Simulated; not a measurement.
# SrRh2 (Fd-3m): Migdal–Eliashberg transition temperature

Aim: the phonon-mediated transition temperature of SrRh2 (Fd-3m) at ambient pressure, over a range of μ*. The cell shown first is a relaxed one, from steps not shown here.

Method: DFT PBEsol, scalar-relativistic, plane waves, PAW.

Experimental background.

“Strong-coupling superconductivity of SrIr2 and SrRh2: Phonon engineering of metallic Ir and Rh” (2021, arxiv:2108.03692) reports for SrRh2, by specific heat (polycrystalline, small amount of impurity): superconducting transition temperature (bulk Tc from specific heat anomaly) 5.41 K.

In doubt: the program doubts the meshes or the phonons of the coupling sums, which bears on λ, Tc and transport values.

## Step 1: The cell after earlier relaxation steps

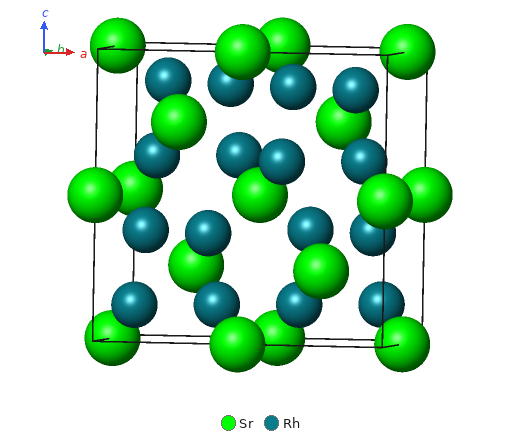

The starting structure, seen slightly off an axis (strontium green, rhodium blue). This picture shows the conventional cell, with its axes. Some periodic images of atoms are drawn too.

As a file:

```cif
data_structure
_symmetry_space_group_name_H-M 'P 1'
_symmetry_Int_Tables_number 1
_cell_length_a 5.3905
_cell_length_b 5.3905
_cell_length_c 5.3905
_cell_angle_alpha 60.000
_cell_angle_beta 60.000
_cell_angle_gamma 60.000
_cell_volume 110.76
loop_
_atom_site_label
_atom_site_type_symbol
_atom_site_fract_x
_atom_site_fract_y
_atom_site_fract_z
_atom_site_occupancy
Sr1 Sr 0.00000 0.00000 0.00000 1
Sr2 Sr 0.25000 0.25000 0.25000 1
Rh3 Rh 0.62500 0.62500 0.62500 1
Rh4 Rh 0.12500 0.62500 0.62500 1
Rh5 Rh 0.62500 0.62500 0.12500 1
Rh6 Rh 0.62500 0.12500 0.62500 1
```

## Step 2: Resistivity: q 3×3×3, k 9×9×9, scattering 12×12×12

The run that gives the couplings also evaluates McMillan's and Allen and Dynes's formulas and, where asked, the Eliashberg equations, over a range of μ*.

input.yaml

```yaml
crystal:
  lattice:
    - [0.0, 3.811685918, 3.811685918]
    - [3.811685918, 0.0, 3.811685918]
    - [3.811685918, 3.811685918, 0.0]
  atoms:
    - { symbol: Sr, position: [0.0, 0.0, 0.0] }
    - { symbol: Sr, position: [0.25, 0.25, 0.25] }
    - { symbol: Rh, position: [0.625, 0.625, 0.625] }
    - { symbol: Rh, position: [0.125, 0.625, 0.625] }
    - { symbol: Rh, position: [0.625, 0.625, 0.125] }
    - { symbol: Rh, position: [0.625, 0.125, 0.625] }
kpoints:
  mp_grid: { grid: [9, 9, 9] }
hamiltonian:
  xc: pbesol
scf:
  occupations: { method: methfessel_paxton, width: 0.2 }
output:
  eigenvalues: true
phonons:
  method: dfpt
  qmesh: [3, 3, 3]
  temperatures: { t_max: 1000, t_step: 50 }
  qpath:
    path:
      - [[0.0, 0.0, 0.0], [0.5, 0.0, 0.5], [0.625, 0.25, 0.625]]
      - [[0.375, 0.375, 0.75], [0.0, 0.0, 0.0], [0.5, 0.5, 0.5], [0.5, 0.25, 0.75], [0.5, 0.0, 0.5]]
    npoints: 6
  electrical_resistivity:
    mesh: [12, 12, 12]
    temperatures: [20.0, 50.0, 80.0, 100.0, 150.0, 200.0, 273.0, 300.0, 400.0, 500.0, 600.0, 800.0]
  superconductivity: { mesh: [12, 12, 12] }
```

The run is started by

```
dft run input.yaml --threads 16 --pin off --max-ram 61440MiB --backend cuda --events-out ev --progress --plain --runs-dir out --max-vram 78GiB
```

Numbers of over 12 decimals in the logs are rounded to 6 here.

Output:

```text
Warning: phonons: the dynamical matrix that this run interpolates holds no multipole term above the dipole-dipole one, and a site of this crystal is no centre of inversion, so its interpolated transverse optical and acoustic branches and sound speeds can stay off near Gamma, and the density of states and the thermodynamics with them. What a run solves at a wave vector of phonons.qpoints, Gamma apart, where the deck admits one, is free of this, and under fd what a larger phonons.supercell samples
Engine: dft, aarch64-unknown-linux-gnu
Pseudopotentials: kind: paw
Pseudopotential: Sr, paw, valence charge 10, recommended cutoff 420 eV (normal), Sr.paw
Pseudopotential: Rh, paw, valence charge 17, recommended cutoff 420 eV (normal), Rh.paw
Functional definition: PBEsol
  exchange = pbesol_x
  correlation = pbesol_c
concurrent solve slots: 12 of 16 are kept, ahead of what memory takes: no pass of the eigensolver takes more rounds on 12
[...]
Crystal: 6 atoms, lattice volume = 110.760 Å³
Basis set: ecut = 420 eV, 2109 PW (Γ), exchange–correlation on 80×80×80 points (8 copies of the dense FFT grid, shifted against one another)
Bands: 53, of which v1, the nominal top of the filled ones, is band 44 counted from 1 (43 counted from 0)
Symmetry: 48 space group operations
k-points: 35 of 729
Non-local potential: Sr, projectors of the file, l = 0: 3, l = 1: 2, l = 2: 2
Non-local potential: Rh, projectors of the file, l = 0: 3, l = 1: 2, l = 2: 2, l = 3: 1
PAW form: soft (Blöchl's): semilocal exchange-correlation on the pseudo side does not see the compensation charge
PAW frozen core: Sr, regenerated for the run's functional, and the local potential with it (the file was generated under x = pbe(κ = 0.804, μ = 0.219515), c = pbe(β = 0.066725))
PAW frozen core: Rh, regenerated for the run's functional, and the local potential with it (the file was generated under x = pbe(κ = 0.804, μ = 0.219515), c = pbe(β = 0.066725))
PAW one-centre angular grid: Sr, 110 points (default); XC on 64 Gauss nodes
PAW one-centre angular grid: Rh, 590 points (default); XC on 64 Gauss nodes
Initial density: superposition of atomic densities (neutral atoms: chi_scale 0, normalization atom), corrected by the library's trained network
Initial wavefunctions: pseudopotential atomic-orbital guess
[...]
Functional: x = pbesol(κ = 0.804, μ = 0.123457), c = pbesol(β = 0.046)
SCF iter   1: F=—  HF=-32340.647465 eV  |F-HF|=—  |Δ(HF+E_count)|=         —  Δρ=8.80e-3  dr2=1.62e-2  ethr=1.77e-3  ⟨swp⟩=8.3  Hψ=7832  notcnv=0
preconditioner: auto → Kerker (q_TF=auto, 2.626 Å⁻¹)  [metal: Δε(μ)=0.005 eV  Ē_g=7.958 eV  σ=0.200 eV  W_gap=0.02  n_scr=26 (ndim 8)  ℏωp=25.4 eV  f_vac=0.000  D(μ)=7.81/eV (n_scr^D=64)]
SCF iter   2: F=—  HF=-32340.651788 eV  |F-HF|=—  |Δ(HF+E_count)|=   4.32e-3  S|Δr|=    0.00e0  Δρ=4.79e-3  dr2=8.39e-3  ethr=1.84e-5  ⟨swp⟩=3.0  Hψ=3979  notcnv=0
[...]
SCF iter  11: F=-32340.650229 eV  HF=-32340.650229 eV  |F-HF|=0.00e0  |Δ(HF+E_count)|=  2.91e-11  S|Δr|=    0.00e0  Δρ=3.01e-8  dr2=5.22e-13  ethr=1.00e-12  ⟨swp⟩=10.4  Hψ=8777  notcnv=0
SCF 1 converged in 11 iterations: F = -32340.650229 eV  dr2 = 5.22e-13
[...]
concurrent solve slots: 12 of 16 are kept, ahead of what memory takes: no pass of the eigensolver takes more rounds on 12
[...]
eigensolver tolerance schedule: the retry pair's looser diagonalisation over-reported the residual by 199765.62 of it (diagonalisation noise at an unbounded share of the residual, at the tolerance the schedule requests for it); recorded, not acted on — ethr = c·dr2/N_el stays at c = 1.0e-1
[...]
SCF 2 converged in 10 iterations: F = -32340.650229 eV  dr2 = 4.36e-14
[...]
SCF 3 converged in 11 iterations: F = -32340.650229 eV  dr2 = 5.33e-13
[...]
SCF converged after 11 iterations
[...]
mean free path at 500 K (of a tensor a third of its trace): 0.908 nm by what each carries, 0.283 by the Fermi surface alone
  Hall coefficient in a weak field at 500 K (a third of the trace): 1.345e-9 m³/C (as a tensor it moves by 1.1 % between the two finest meshes); by each state's relaxation time: 1.393e-9 m³/C; by a constant relaxation time: 4.632e-10 m³/C
  mean free path at 600 K (of a tensor a third of its trace): 0.862 nm by what each carries, 0.263 by the Fermi surface alone
  Hall coefficient in a weak field at 600 K (a third of the trace): 1.242e-9 m³/C (as a tensor it moves by 2.5 % between the two finest meshes); by each state's relaxation time: 1.272e-9 m³/C; by a constant relaxation time: 4.481e-10 m³/C
  mean free path at 800 K (of a tensor a third of its trace): 0.767 nm by what each carries, 0.238 by the Fermi surface alone
  Hall coefficient in a weak field at 800 K (a third of the trace): 1.024e-9 m³/C (as a tensor it moves by 7.4 % between the two finest meshes); by each state's relaxation time: 1.029e-9 m³/C; by a constant relaxation time: 4.106e-10 m³/C
  the resistivity times a path that all electrons share, by the Fermi surface of the deck's mesh alone (a third of the trace): 9.781e-16 Ω·m²
  not converged in the mesh (λ; λ_tr; the resistivity at 20 K by 4.15 %; the resistivity at 50 K by 2.67 %; the resistivity at 273 K by 5.47 %; the resistivity at 300 K by 7.19 %; the resistivity at 400 K by 14.38 %; the resistivity at 500 K by 21.50 %; the resistivity at 600 K by 27.84 %; the resistivity at 800 K by 37.31 %): between neighbouring meshes, the two finest first, λ moves by 16.15 % and 223.47 %, λ_tr by [...]
  vibrations of 27 cells: unjudged by the run; compare a larger repeat
  the changes of the potential over all sites missed a rigid shift's by 0.00 % (the site terms' by 0.00 %)
  at the force constants' own smearing the fine mesh and the k-points of their solves give squared frequencies that differ by 80.0 % of the larger at the most, at (0, 0.3333, 0.3333)
--- Superconductivity: potentials and phonons of a 3×3×3 supercell ---
           mesh         λ    ħω_log (meV)  μ* declared at (meV)
       12×12×12    5.2280           4.623                6.724
          6×6×6    6.0724           3.913                6.383
          3×3×3   19.6426           5.639                7.751
  λ by the species' shares of the modes' patterns: Sr 0.8573, Rh 4.3708
  with the Fermi level up to 28.1 meV (the hardest mode) off, states and modes as they are: density of states 4.3510 to 5.5202 /eV of one spin and cell, λ 4.2438 to 5.9205
  transition temperature on the deck's mesh (K), isotropic and anisotropic, restricted to the Fermi surface (FSR) and over the full bandwidth (FBW), and the last with the density of states resolved in a narrower window:
        μ*   McMillan   Allen–Dynes      iso. FSR      iso. FBW    aniso. FSR    aniso. FBW  narrow window
      0.08     11.885        22.267        22.133        21.684        22.177        21.871         21.956
      0.10     11.610        21.058        21.018        20.616        21.065        20.806         20.868
      0.12     11.332        19.938        19.927        19.565        19.976        19.758         19.801
      0.13     11.192        19.407        19.390        19.046        19.441        19.241         19.277
      0.14     11.051        18.896        18.861        18.533        18.913        18.729         18.758
      0.16     10.766        17.923        17.824        17.525        17.879        17.722         17.743
      0.20     10.189        16.158        15.845        15.586        15.907        15.786         15.802
  isotope coefficients −∂ln Tc/∂ln M under μ* = 0.13, the force constants as they are, of the isotropic transitions restricted to the Fermi surface and over the full bandwidth: Sr 0.027 and 0.027, Rh 0.450 and 0.444
  gaps at the Fermi level over the full bandwidth under μ* = 0.1, 5.202 K: 2.495 to 5.407 meV
  gaps at the Fermi level over the full bandwidth under μ* = 0.13, 4.810 K: 2.129 to 4.993 meV
  gaps at the Fermi level over the full bandwidth under μ* = 0.16, 4.430 K: 1.779 to 4.586 meV
  not converged in the mesh (λ): between neighbouring meshes, the two finest first, λ moves by 16.15 % and 223.47 % and the anisotropic transition temperature over the full bandwidth at μ* = 0.13 by 0.36 % and 146.72 %; converged means that the two finest part by at most 2.00 % and 5.00 %
  vibrations of 27 cells: unjudged by the run; compare a larger repeat
  the changes of the potential over all sites missed a rigid shift's by 0.00 % (the site terms' by 0.00 %)
  at the force constants' own smearing the fine mesh and the k-points of their solves give squared frequencies that differ by 80.0 % of the larger at the most, at (0, 0.3333, 0.3333)
```

The job ended after 93 s (1 × NVIDIA GB200 with 16 threads of Arm Neoverse V2, shared host; peak memory 6.8 GiB).

This step gave:

```yaml
volume_per_atom: 18.46 Å³/atom
metallic_on_mesh: yes
gap_on_the_k_mesh: 0 eV
zero_point_energy: 0.1318 eV/cell
share_of_imaginary_modes_in_the_plain_interpolation_between_solved_wavevectors: 0.0016
highest_frequency_solved_or_plainly_interpolated: 226.9 cm⁻¹
debye_temperature_second_moment: 234 K
resistivity_at_300_k: 262.8 μΩ cm
coupling_constant_lambda: 5.228
density_of_states_at_the_fermi_level: 5.114 states/eV a spin and cell
log_mean_phonon_energy_omega_log: 4.623 meV
transport_coupling_constant_lambda_tr: 4.597, 4.597, 4.597 (xx, yy, zz)
drude_plasma_energy: 3.961, 3.961, 3.961 eV (xx, yy, zz)
resistivity_times_mean_free_path: 9.781, 9.781, 9.781 × 10⁻¹⁶ Ω m² (xx, yy, zz)
second_moment_phonon_energy_omega: 6.724 meV
```

Transition temperatures:

```
  μ*  McMillan Tc (K)  Allen–Dynes Tc (K)  isotropic Fermi-surface Tc (K)  isotropic full bandwidth Tc (K)  anisotropic Fermi-surface Tc (K)  anisotropic full bandwidth Tc (K)  anisotropic narrow window Tc (K)
0.08             11.9                22.3                            22.1                             21.7                              22.2                               21.9                                22
 0.1             11.6                21.1                              21                             20.6                              21.1                               20.8                              20.9
0.12             11.3                19.9                            19.9                             19.6                                20                               19.8                              19.8
0.13             11.2                19.4                            19.4                               19                              19.4                               19.2                              19.3
0.14             11.1                18.9                            18.9                             18.5                              18.9                               18.7                              18.8
0.16             10.8                17.9                            17.8                             17.5                              17.9                               17.7                              17.7
 0.2             10.2                16.2                            15.8                             15.6                              15.9                               15.8                              15.8
```

The Eliashberg function α²F has structure finer than the step of the table below, so its rows give means over 2 meV, whole bins alone (the curve runs from 0.11 to 28.0 meV). Peaks (meV: height): α²F 4.5: 2.34, 8.2: 1.47, 13.7: 0.738; α²F tr 4.5: 2.00, 8.2: 1.18, 12.8: 0.775, 13.7: 1.03, 14.4: 0.838.

Eliashberg function α²F against phonon energy; means over each step:

```
phonon energy (meV)     α²F  α²F tr
                  2   0.681   0.514
                  4    2.05    1.78
                  6    1.11   0.909
                  8    1.03   0.892
                 10   0.749   0.732
                 12   0.549   0.639
                 14   0.493   0.672
                 16   0.271   0.391
                 18   0.148   0.175
                 20   0.138   0.185
                 22   0.107   0.130
                 24  0.0670  0.0700
                 26  0.0277  0.0256
```

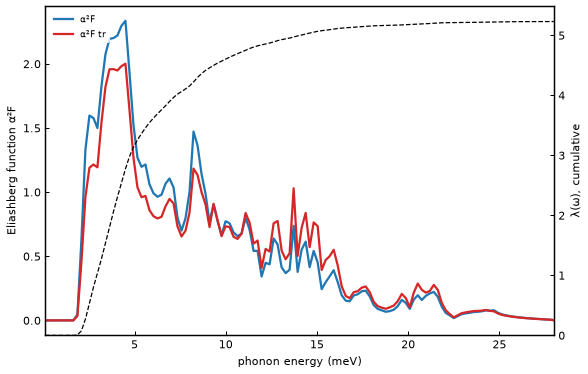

Eliashberg function α²F, plotted against phonon energy. The dashed line is the running λ.

The Eliashberg function α²F has structure finer than the step of the table below, so its rows give means over 2 meV, whole bins alone (the curve runs from 0.11 to 28.0 meV). Peaks (meV: height): α²F 4.5: 2.34, 8.2: 1.47, 13.7: 0.738; Sr 4.5: 0.354, 8.2: 0.293, 9.3: 0.201, 12.6: 0.162, 14.8: 0.139, 17.5: 0.114, 21.4: 0.143; Rh 4.5: 1.98, 8.2: 1.18, 13.7: 0.642.

Eliashberg function α²F against phonon energy; means over each step:

```
phonon energy (meV)     α²F       Sr      Rh
                  2   0.681   0.0939   0.587
                  4    2.05    0.294    1.76
                  6    1.11    0.182   0.925
                  8    1.03    0.208   0.822
                 10   0.749    0.146   0.603
                 12   0.549    0.114   0.435
                 14   0.493   0.0915   0.402
                 16   0.271   0.0854   0.186
                 18   0.148   0.0664  0.0818
                 20   0.138   0.0627  0.0754
                 22   0.107   0.0619  0.0448
                 24  0.0670  0.00111  0.0659
                 26  0.0277   3.0e-4  0.0274
```

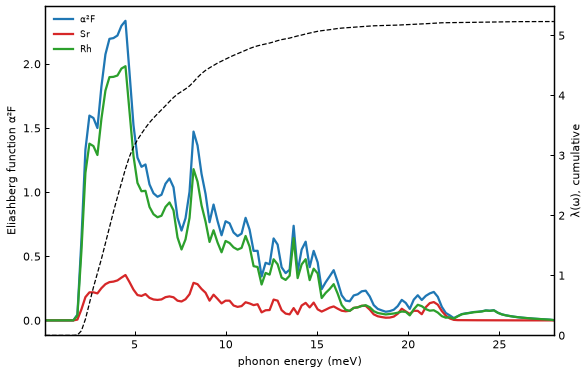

Eliashberg function α²F against phonon energy. The dashed line is the running λ.

Anisotropic full-bandwidth solution, weighted at the Fermi level. Gaps:

```
 mu*  T (K)  mean gap (meV)  5 % (meV)  95 % (meV)  mean Z
 0.1    5.2               5       4.62        5.21     4.3
 0.1   10.4            4.73       4.41        4.91    4.51
 0.1   15.6            3.81        3.6        3.93    5.12
 0.1   18.7            2.57       2.44        2.64    5.66
0.13   4.81            4.59       4.22         4.8    4.41
0.13   9.62            4.36       4.03        4.54    4.59
0.13   14.4            3.52        3.3        3.64    5.16
0.13   17.3            2.38       2.25        2.45    5.68
0.16   4.43             4.2       3.82        4.41    4.52
0.16   8.86            3.99       3.66        4.17    4.67
0.16   13.3            3.23          3        3.36     5.2
0.16   15.9            2.19       2.05        2.26     5.7
```

Table of dTc/da2F by phonon energy:

```
phonon energy (meV)  dTc/da2F (K/meV)
                2.5             0.498
                5.0             0.902
                7.5              1.12
               10.0               1.2
               12.5               1.2
               15.0              1.16
               17.5               1.1
               20.0              1.03
               22.5             0.970
               25.0             0.908
               27.5             0.849
```

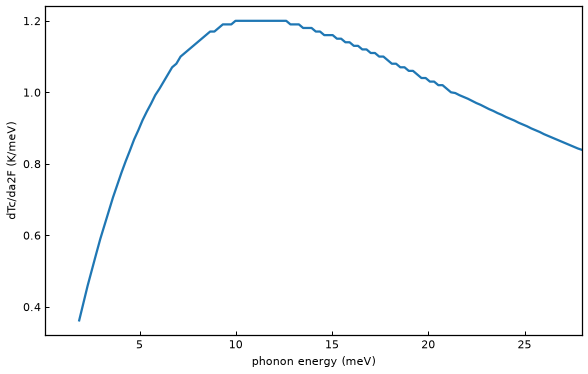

dTc/da2F, plotted against phonon energy.

The share of the Fermi-level states by lambda of a state:

```
lambda of a state  share of the Fermi-level states
             1.22                           0.0018
             1.49                           0.0021
             1.75                           9.0e-4
             2.01                           0.0021
             2.27                           0.0045
             2.53                           0.0061
             2.80                           0.0022
             3.06                           0.0021
             3.32                           0.0203
             3.58                           0.0113
             3.84                           1.0e-4
             4.11                           0.0132
             4.37                           0.0345
             4.63                            0.161
             4.89                           0.0344
             5.16                            0.189
             5.42                            0.277
             5.68                            0.102
             5.94                           0.0016
             6.20                           0.0098
             6.47                           0.0968
             6.73                           7.0e-4
             6.99                                0
             7.25                           0.0271
```

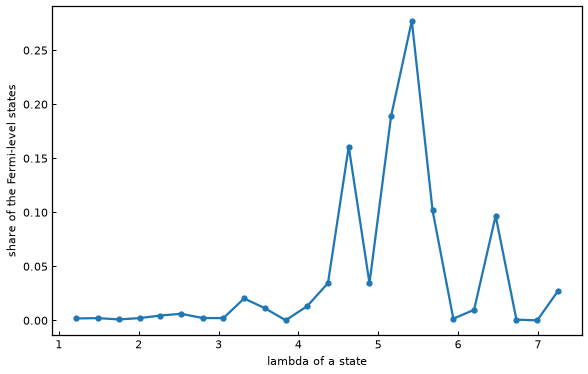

Share of the Fermi-level states against lambda of a state.

## Step 3: Results

```yaml
meshes: q 3×3×3, k 9×9×9, scattering 12×12×12
coupling_constant_lambda: 5.23
log_mean_phonon_energy_omega_log: 4.62 meV
allen_dynes_tc_at_mu_star_0p1: 21.1 K
allen_dynes_tc_at_mu_star_0p13: 19.4 K
anisotropic_eliashberg_tc_at_mu_star_0p1: 20.8 K
anisotropic_eliashberg_tc_at_mu_star_0p13: 19.2 K
```

**Reading.** In the last run (PBEsol, q 3×3×3, k 9×9×9, scattering 12×12×12), with λ = 5.2 and ħω_log = 4.62 meV, Tc at μ* = 0.13 is 11 K by McMillan's formula, 19 K by Allen and Dynes's and 19 K by the anisotropic Eliashberg equations. Raising μ* from 0.10 to 0.16 lowers the Allen–Dynes value from 21 to 18 K. The mean gap at a quarter of Tc gives 2Δ/k_B Tc = 5.55, against 3.53 in weak-coupling theory. By the run's own test λ is not converged in the fine mesh: it moves by 16 % between the two finest. The run's transport test calls it not converged in the mesh; ρ(300 K) moves by 7 % in the component that moves most. In 1 of the runs shown, the last among them, the interpolated phonons dip below zero somewhere, which the program warns of. μ* is a typed number, phonons are harmonic, and spin fluctuations are left out; at μ* = 0.13 McMillan's formula turns 1 % in λ into about 0.26 % in Tc.

Calculation against experiment:

| quantity | measured | Allen–Dynes, PBEsol, q 3×3×3, fine 12×12×12 | Eliashberg, PBEsol, q 3×3×3, fine 12×12×12 |
| --- | --- | --- | --- |
| superconducting transition temperature (μ* = 0.13) (kelvin) | 5.41 | 19.40 (+258.6 %) | 19.20 (+254.9 %) |

Measured values from arxiv:2108.03692 (2021).

Verdict: For the superconducting transition temperature, of the levels listed nearest comes Eliashberg, PBEsol, q 3×3×3, fine 12×12×12 (+254.9 %) and farthest Allen–Dynes, PBEsol, q 3×3×3, fine 12×12×12 (+258.6 %). Limits of convergence are named above.

[Logs are printed without paths, hosts, clocks, repeated set-up lines and the standing remarks that a program may print on its own settings, such as how far it seeks lower states.]

[Hosts, paths, dates, database ids (printed as entryN), source tags and the programs' standing remarks are cut or masked in the printed files.]
